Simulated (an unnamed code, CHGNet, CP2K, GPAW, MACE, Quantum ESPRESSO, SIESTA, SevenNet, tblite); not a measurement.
# Which run comes nearest? Cu3Au-type ZrHg3, size series (32 atoms)

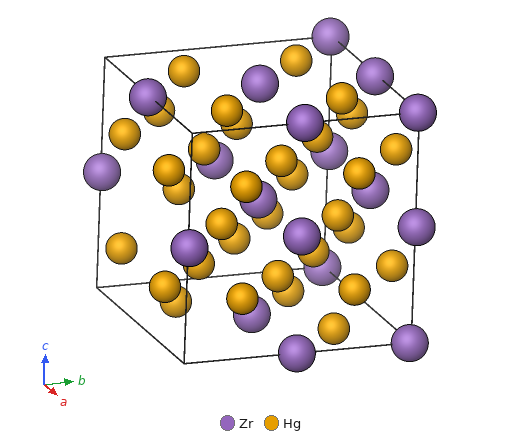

The cell (zirconium purple, mercury orange). Some periodic images of atoms are drawn too.

The cell holds 32 atoms: 8 Zr and 24 Hg. Cell: a = 8.730 Å, b = 8.730 Å, c = 8.730 Å, α = 90.0°, β = 90.0°, γ = 90.0°. It derives from ZrHg3 (Cu3Au-type), repeated 2×2×2. Cu3Au-type ZrHg3 (cell 4.365, 4.365, 4.365, 90, 90, 90), 2 x 2 x 2 conventional cells; every coordinate displaced by a Gaussian of 0.03 Å. Then every atom was moved at random, 0.03 Å r.m.s. a Cartesian component.

Geometry: as built.

The reference, a calculation:

```
method                 : Kohn-Sham DFT, PBE, PAW, plane waves (unnamed code); cutoff 420 eV, Γ point, fermi-dirac smearing of 0.05 eV; PAW set soft_2
r.m.s. force component : 0.1723 eV/Å
longest force          : 0.4737 eV/Å
pressure               : 4.358 GPa
SCF cycles             : 8
time                   : 9.9 s on 4 threads of Arm Neoverse V1, shared host
CPU time               : 31 s
```

Runs, in no order:
A. CP2K PBE+D3, DZVP-UZH, 600/60 Ry, diagonalisation: Kohn-Sham DFT, PBE+D3, GTH-PBE pseudopotentials, Gaussian and plane waves, DZVP-MOLOPT (UZH set), diagonalisation
B. tblite GFN1-xTB: GFN1-xTB tight binding, diagonalisation
C. CP2K RPBE, PBE potentials, DZVP-UZH, 600/60 Ry, diagonalisation: Kohn-Sham DFT, RPBE, GTH-PBE pseudopotentials, Gaussian and plane waves, DZVP-MOLOPT (UZH set), diagonalisation
D. SIESTA PBE, TZP, shift 0.01 Ry, mesh 300 Ry: Kohn-Sham DFT, PBE, PseudoDojo 0.4.1 norm-conserving pseudopotentials (converted to PSML), numerical atomic orbitals (TZP), diagonalisation
E. QE PBE, sssp-1.3.0-efficiency, 45/360 Ry: Kohn-Sham DFT, PBE, SSSP efficiency 1.3.0 pseudopotentials, plane waves

**Question.** Rank the runs by how far their forces lie from the reference's, least first.

E, A, C, D, B.

| run | Δ force, r.m.s. (meV/Å) | share of r.m.s. force (%) |
| --- | --- | --- |
| E. QE PBE, sssp-1.3.0-efficiency, 45/360 Ry | 3.62 | 2.10 |
| A. CP2K PBE+D3, DZVP-UZH, 600/60 Ry, diagonalisation | 10.3 | 6.00 |
| C. CP2K RPBE, PBE potentials, DZVP-UZH, 600/60 Ry, diagonalisation | 16.6 | 9.62 |
| D. SIESTA PBE, TZP, shift 0.01 Ry, mesh 300 Ry | 55.5 | 32.2 |
| B. tblite GFN1-xTB | 79.2 | 46.0 |

Periodic xTB results under one method name differ between programs and library versions. The electronic-structure runs sample only Γ, in a cell whose shortest periodic width is 9 Å, which is coarse for a cell with partly filled levels.

[Logs are printed without paths, hosts, clocks, repeated set-up lines and the standing remarks that a program may print on its own settings, such as how far it seeks lower states.]

[Hosts, paths, dates, database ids (printed as entryN), source tags and the programs' standing remarks are cut or masked in the printed files.]

[This study's Quantum ESPRESSO runs used version 7.5.]
